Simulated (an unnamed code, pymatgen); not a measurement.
# The cell of V₃Si by eight functionals, against the measured one

V₃Si, cubic, space group Pm3̄n (No. 223), a = 4.732 Å, as measured (Journal of Applied Crystallography 12, 473 (1979)). The cell and the atoms were relaxed at zero pressure with eight functionals in the unnamed code.

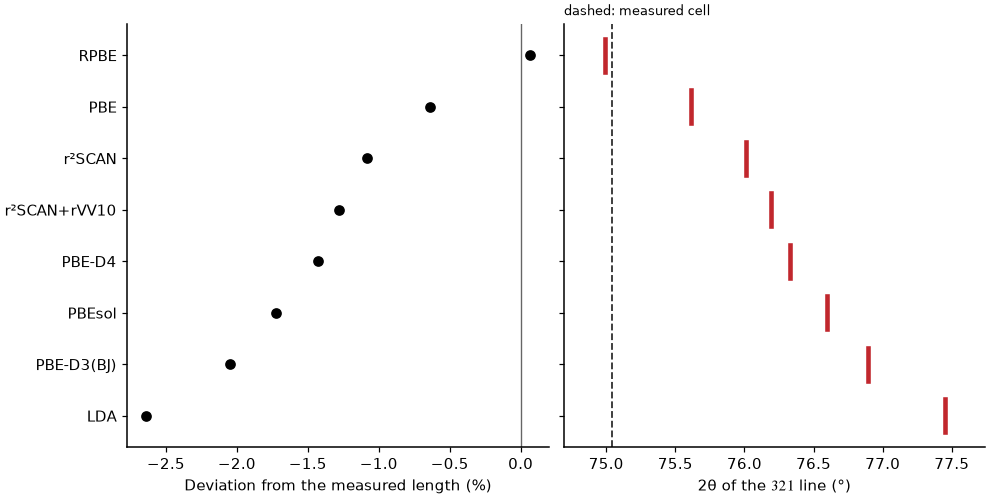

The volume deviates by −7.7 % with LDA, the smallest cell, to +0.2 % with RPBE, the largest. LDA, PBEsol and PBE follow in their usual order: LDA binds most strongly, PBE least. The dispersion correction in PBE-D3(BJ) makes the cell's volume 4.2 % smaller than with PBE alone. Only with r²SCAN+rVV10 and r²SCAN does a magnetic moment remain. The spins were started parallel; another magnetic order, which wasn't tried, would change the cell. In a powder pattern that matters: with Cu Kα₁ radiation (1.5406 Å) the (321) line stands at 75.05° for the measured cell and between 74.99° and 77.45° for the computed ones, a smaller cell giving the larger angle. The computed cells leave out thermal expansion and zero-point motion, which usually make a real cell slightly larger; the temperature of the measurement isn't recorded.

| functional | a (Å) | volume (%) |
| --- | --- | --- |
| measured | 4.732 |  |
| LDA | 4.607 | −7.7 |
| PBE-D3(BJ) | 4.635 | −6.0 |
| PBEsol | 4.650 | −5.1 |
| PBE-D4 | 4.664 | −4.2 |
| r²SCAN+rVV10 | 4.671 | −3.8 |
| r²SCAN | 4.681 | −3.2 |
| PBE | 4.702 | −1.9 |
| RPBE | 4.735 | +0.2 |

Wall times of the underlying runs (V3Si), all on 4 threads of Arm Neoverse V1, shared host:

| program | run | level | atoms | k-mesh | cutoff | wall time |
| --- | --- | --- | --- | --- | --- | --- |
| pymatgen | X-ray powder pattern | – | – | – | – | 1.8 s |
| unnamed code | cell relaxation | PBE, spin-polarised | 8 | 7×7×7 | 420 eV | 24 s |
| unnamed code | cell relaxation | LDA, spin-polarised | 8 | 7×7×7 | 420 eV | 28 s |
| unnamed code | cell relaxation | PBEsol, spin-polarised | 8 | 7×7×7 | 420 eV | 25 s |
| unnamed code | cell relaxation | PBE-D3(BJ), spin-polarised | 8 | 7×7×7 | 420 eV | 26 s |
| unnamed code | cell relaxation | PBE-D4, spin-polarised | 8 | 7×7×7 | 420 eV | 26 s |
| unnamed code | cell relaxation | RPBE, spin-polarised | 8 | 7×7×7 | 420 eV | 17 s |
| unnamed code | cell relaxation | r2SCAN, spin-polarised | 8 | 7×7×7 | 500 eV | 73 s |
| unnamed code | cell relaxation | r2SCAN+rVV10, spin-polarised | 8 | 7×7×7 | 500 eV | 84 s |
